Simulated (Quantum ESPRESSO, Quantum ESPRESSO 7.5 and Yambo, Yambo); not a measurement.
## WSe2 (P6_3/mmc): Bethe-Salpeter spectra with Yambo

Aim: follow the lowest exciton of WSe2 (P6_3/mmc) as the mesh is refined.

Method: PBE and many-body steps on it, plane waves, in Quantum ESPRESSO 7.5 and Yambo 5.3.0.

The database entry behind the starting cell differs from later determinations by our own check (a about 0.2 % long), so it need not match the best structure at ambient conditions.

### 1. The structure

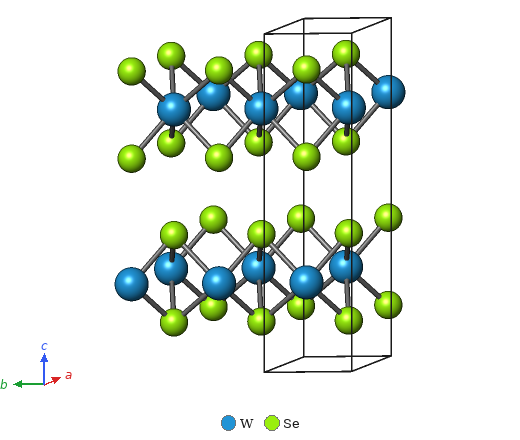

The cell as given, from a free direction (tungsten blue, selenium green). 2×3×1 cells are drawn.

The cell and positions come from the Crystallography Open Database and are kept as given unless a step says otherwise. Spin-orbit coupling is left out unless a step names it.

### 2. Empty states on the mesh, 3×3×1 mesh, 159 bands

This step: Quantum ESPRESSO 7.5; DFT, PBE, plane waves, norm-conserving pseudopotentials.

The sums over transitions need many empty states on a uniform mesh; this step solves for them.

Contents of pw.in:

```
&control
  calculation = 'nscf'
  prefix = 'x'
  outdir = 'o'
  pseudo_dir = 'pseudo'
/
&system
  ibrav = 0
  nat = 6
  ntyp = 2
  ecutwfc = 104.0
  nbnd = 159
  force_symmorphic = .true.
/
&electrons
  conv_thr = 1e-9
  electron_maxstep = 80
  diago_full_acc = .true.
  diago_thr_init = 5e-6
/
ATOMIC_SPECIES
  W 183.84 W.upf
  Se 78.971 Se.upf
CELL_PARAMETERS angstrom
  3.2900000000 -0.0000000000 0.0000000000
  -1.6450000000 2.8492235785 0.0000000000
  0.0000000000 0.0000000000 12.9700000000
ATOMIC_POSITIONS crystal
  W 0.3333333333 0.6666666667 0.2500000000
  W 0.6666666667 0.3333333333 0.7500000000
  Se 0.3333333333 0.6666666667 0.6210000000
  Se 0.6666666667 0.3333333333 0.1210000000
  Se 0.3333333333 0.6666666667 0.8790000000
  Se 0.6666666667 0.3333333333 0.3790000000
K_POINTS automatic
  3 3 1 0 0 0
```

Launch:

```console
> OMP_NUM_THREADS=1 mpirun -n 8 pw.x -nk 4 -in pw.in > pw.out
```

Log:

```text
Program PWSCF v.7.5 starts

     This program is part of the open-source Quantum ESPRESSO suite
     for quantum simulation of materials; please cite
         "P. Giannozzi et al., J. Phys.:Condens. Matter 21 395502 (2009);
         "P. Giannozzi et al., J. Phys.:Condens. Matter 29 465901 (2017);
         "P. Giannozzi et al., J. Chem. Phys. 152 154105 (2020);
     in publications or presentations arising from this work. More details at

     Atomic positions and unit cell read from directory:
     o/x.save/

     Message from routine setup:
[...]
-133.7323-133.7323-133.7323-133.7323-133.6925-133.6925-133.6925-133.6925
[...]
19.7671  21.1556  23.4343  23.4343  24.1233  24.2434  24.2434  25.3350
     [... 8 further rows ...]
    49.8525  50.1906  50.4978  50.4978  51.3088  51.3088  51.9934  52.0045
    52.0045  52.3198  52.3199  53.4009  54.1208  54.1208  54.1857

     highest occupied, lowest unoccupied level (ev):    13.9730   15.3033

     XML data file, pseudopotentials, collected wavefunctions

=------------------------------------------------------------------------------=
   JOB DONE.
=------------------------------------------------------------------------------=
```

The job ended after 20 s (8 MPI ranks of Arm Neoverse V2, shared host; peak memory 1.1 GiB).

Numbers from this step:

* gap: 1.330 eV
* k of the valence top: 0, 0, 0
* k of the conduction bottom: 0.3333, 0.3333, 0
* least direct gap: 1.524 eV
* k points computed: 3
* lowest point of the top converged band, above the valence top: 40.21 eV

On this mesh the gap is 1.330 eV.

The density comes from a self-consistent run that is not shown.

### 3. Conversion and set-up

This step: Yambo 5.3.0; conversion and set-up on PBE, plane waves, norm-conserving pseudopotentials.

The states are converted to the many-body program's format and the q mesh is built.

Launch:

```console
> (cd o/x.save; p2y > p2y.log; mv SAVE ../..); yambo > setup.log
```

Log:

```text
 Yambo, version 5.3.0

 [02] CORE Variables Setup
 =========================

  [02.01] Unit cells
  ==================

  Cell kind             :  HCP
  Atoms in the cell     :  W  Se
  number of W  atoms    :  2
  number of Se atoms    :   4

  List of atomic masses
  Mass of W     :  183.8400
  Mass of Se    :  78.97100

  List of atomic coordinates    : [cc]
  W1       : -0.31086E-09   3.5895       6.1274      order 1
  W2       :   3.10860   1.79475  18.38231  order 2
  Se1       : -0.31086E-09   3.5895       15.221      order 3
[...]
0.000000  0.000000  0.000000  0.000000  0.000000  0.000000  0.000000  0.000000

 [03] Transferred momenta grid and indexing
 ==========================================

 IBZ Q-points                                      :  3
 BZ  Q-points                                      :   9

 K/Q-points units:
 rlu = crystal or reduced units; cc = cartesian coordinates; iku = interal k-units

 Q [1]          [rlu]:  0.000000  0.000000  0.000000
 Q [2]          [rlu]: -0.24284E-17  0.33333       0.0000
 Q [3]          [rlu]:  0.333333  0.333333  0.000000

  [03.01] X indexes
  =================

   [03.01.01] Sigma indexes
   ========================

 [06] Game Over & Game summary
```

### 4. Screening and self-energy, 3×3×1 mesh, 159 bands, screening to 95.2 eV

Now the one-shot GW correction: screening in the RPA, then the self-energy of the levels asked for.

This step: G0W0 on PBE, plane waves, norm-conserving pseudopotentials.

Contents of gw1.in:

```
HF_and_locXC
gw0
dyson
ppa
em1d
rim_cut
RandQpts= 1000000
RandGvec= 1 RL
EXXRLvcs= 104 Ry
VXCRLvcs= 416 Ry
Chimod= "HARTREE"
% BndsRnXp
 1 | 159 |
%
NGsBlkXp= 7 Ry
% LongDrXp
 1 | 1 | 1 |
%
% GbndRnge
 1 | 159 |
%
DysSolver= "n"
ExtendOut
PPAPntXp= 27.21138 eV
% QPkrange
 1 | 1 | 61 | 64 |
 3 | 3 | 61 | 64 |
%
```

Launch:

```console
> OMP_NUM_THREADS=2 mpirun -n 4 yambo -F gw1.in -J gw1 -C gw1 > gw1.log
```

Log:

```text
 Yambo, version 5.3.0

 [02] CORE Variables Setup
 =========================

  [... cell, symmetries and grids as in the set-up ...]

  [02.05] Energies & Occupations
  ==============================

  [X] === General ===
  [X] Electronic Temperature                        :  0.000000  0.000000 [eV K]
  [X] Bosonic    Temperature                        :  0.000000  0.000000 [eV K]
  [X] Finite Temperature mode                       : no
  [X] El. density                                   :  0.10199E+25 [cm-3]
[...]
QP @ state[ 1 ] b range                          :   61   64
   QP @ state[ 2 ] K range                          :  3  3
   QP @ state[ 2 ] b range                          :   61   64
   GF energies kind                                 : Perdew, Burke & Ernzerhof(X)+Perdew, Burke & Ernzerhof(C)
   GF WF`s kind                                     : Perdew, Burke & Ernzerhof(X)+Perdew, Burke & Ernzerhof(C)
   Xs energies kind                                 : Perdew, Burke & Ernzerhof(X)+Perdew, Burke & Ernzerhof(C)
   Xs WF`s kind                                     : Perdew, Burke & Ernzerhof(X)+Perdew, Burke & Ernzerhof(C)

 [11] Game Over & Game summary
```

This step gave:

```
G0W0 gap on the points computed              : 1.887 eV
starting gap on the mesh                     : 1.330 eV
k of the valence top                         : 0, 0, 0
k of the conduction bottom                   : 0.3333, 0.3333, 0
least direct G0W0 gap on the computed points : 2.136 eV
```

The gap on the mesh goes from 1.33 eV to 1.89 eV, a correction of +0.56 eV.

The gap opens by 0.557 eV; the next steps shift the empty bands rigidly by 0.612 eV, the correction at the start's least direct gap.

### 5. Empty states on the mesh, 3×3×1 mesh, 90 bands

This step: Quantum ESPRESSO 7.5; DFT, PBE, plane waves, norm-conserving pseudopotentials.

pw.in: that of step 2 with these lines changed.

```diff
@@ -11,3 +11,3 @@
   ecutwfc = 104.0
-  nbnd = 159
+  nbnd = 90
   force_symmorphic = .true.
```

Launch:

```console
> OMP_NUM_THREADS=1 mpirun -n 8 pw.x -nk 4 -in pw.in > pw.out
```

Log:

```text
[banner, memory and clock lines left out]
Program PWSCF v.7.5 starts

     Atomic positions and unit cell read from directory:
     o/x.save/

     Message from routine setup:
     using ibrav=0 with symmetry is DISCOURAGED, use correct ibrav instead

     Message from routine divide_et_impera:
     suboptimal parallelization: some nodes have no k-points

     bravais-lattice index     =            0
     lattice parameter (alat)  =       6.2172  a.u.
     unit-cell volume          =     820.4630 (a.u.)^3
     number of atoms/cell      =            6
[...]
-133.7323-133.7323-133.7323-133.7323-133.6925-133.6925-133.6925-133.6925
[...]
29.2456  29.2845

          k = 0.3333 0.5774 0.0000 ( 14730 PWs)   bands (ev):

  -194.2348-194.2348-194.2347-194.2347-133.7324-133.7324-133.7324-133.7324
  -133.7323-133.7323-133.7323-133.7323-133.6925-133.6925-133.6925-133.6925
[...]
19.7671  21.1556  23.4344  23.4344  24.1233  24.2434  24.2434  25.3350
    25.4607  25.6227  26.5710  26.5710  27.0531  27.0531  27.6683  28.4090
    29.9323  30.0133

     highest occupied, lowest unoccupied level (ev):    13.9730   15.3033

     XML data file, pseudopotentials, collected wavefunctions
```

Elapsed: 7.1 s, on 8 MPI ranks; peak memory 0.86 GiB.

This step gave:

```
gap                                                           : 1.330 eV
k of the valence top                                          : 0, 0, 0
k of the conduction bottom                                    : 0.3333, 0.3333, 0
least direct gap                                              : 1.524 eV
k points computed                                             : 3
lowest point of the top converged band, above the valence top : 15.31 eV
```

On this mesh the gap is 1.330 eV.

### 6. Conversion and set-up

This step: Yambo 5.3.0; conversion and set-up on PBE, plane waves, norm-conserving pseudopotentials.

Launch:

```console
> (cd o/x.save; p2y > p2y.log; mv SAVE ../..); yambo > setup.log
```

Log:

```text
 Yambo, version 5.3.0

 [02] CORE Variables Setup
 =========================

  [02.01] Unit cells
  ==================

  Cell kind             :  HCP
  Atoms in the cell     :  W  Se
  number of W  atoms    :  2
  number of Se atoms    :   4

  List of atomic masses
  Mass of W     :  183.8400
  Mass of Se    :  78.97100

  List of atomic coordinates    : [cc]
  W1       : -0.31086E-09   3.5895       6.1274      order 1
  W2       :   3.10860   1.79475  18.38231  order 2
  Se1       : -0.31086E-09   3.5895       15.221      order 3
[...]
0.000000  0.000000  0.000000  0.000000  0.000000  0.000000  0.000000  0.000000
   0.000000  0.000000

 [03] Transferred momenta grid and indexing
 ==========================================

 IBZ Q-points                                      :  3
 BZ  Q-points                                      :   9

 K/Q-points units:
 rlu = crystal or reduced units; cc = cartesian coordinates; iku = interal k-units

 Q [1]          [rlu]:  0.000000  0.000000  0.000000
 Q [2]          [rlu]: -0.24284E-17  0.33333       0.0000
 Q [3]          [rlu]:  0.333333  0.333333  0.000000

  [03.01] X indexes
  =================

   [03.01.01] Sigma indexes
   ========================

 [06] Game Over & Game summary
```

[end of part 1 of 5]

[Paths, hosts, dates, memory and timing lines, banners, echoed tables and standing remarks are left out of the program output.]

[Logs are printed without paths, hosts, clocks, repeated set-up lines and the standing remarks that a program may print on its own settings, such as how far it seeks lower states.]

[Runs of the session that timed out or met a known fault of the program may be left out.]

[Hosts, paths, dates, database ids (printed as entryN), source tags and the programs' standing remarks are cut or masked in the printed files.]
